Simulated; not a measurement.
# ε₂ of SnSe by PBE, r²SCAN and LDA

SnSe (space group Pnma, No. 62); a = 11.420 Å, b = 4.190 Å and c = 4.460 Å. The same cell was run with PBE, r²SCAN and LDA on 2 × 6 × 6 k-points, for independent particles. The plot shows ε₂ for a field along the crystal's 4.46 Å period.

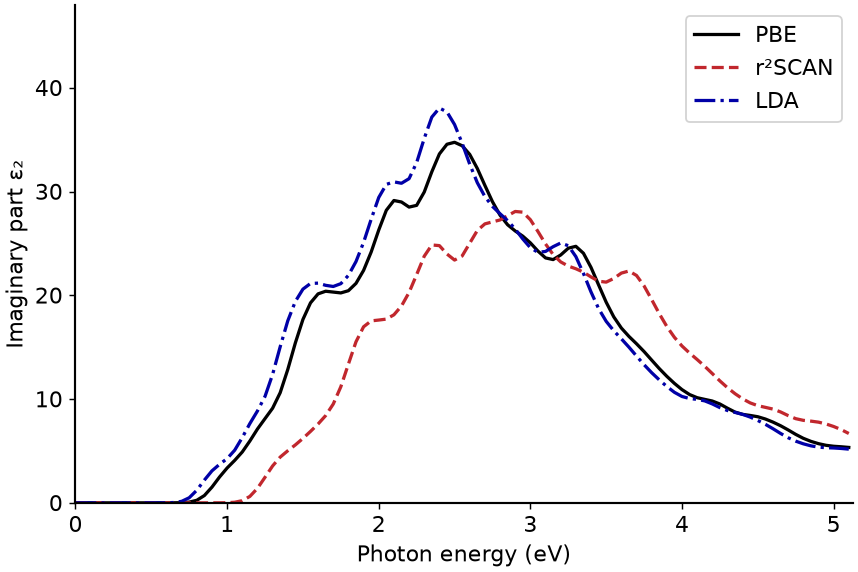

| functional | smallest vertical gap (eV) | ε∞, field along the crystal's 4.46 Å period |
| --- | --- | --- |
| PBE | 0.72 | 21.74 |
| r²SCAN | 0.99 | 17.48 |
| LDA | 0.67 | 23.13 |

r²SCAN opens the widest vertical gap, 0.99 eV, 0.32 eV more than LDA, and has the lowest ε∞. Small bumps can be left over from the k-mesh. Local fields are left out. All of these functionals as a rule give too small a gap. Spin–orbit coupling, sizeable for Sn, isn't included.

Unless a measurement is named, the values are calculated.

What the underlying runs cost (SCF and optical response, SnSe, 8 atoms, k-mesh 2×5×5, dense mesh 2×6×6), all on 4 threads of Arm Neoverse V1, shared host:

| level | cutoff | wall time |
| --- | --- | --- |
| PBE | 420 eV | 3.7 min |
| LDA | 420 eV | 3.6 min |
| r2SCAN | 500 eV | 5.6 min |
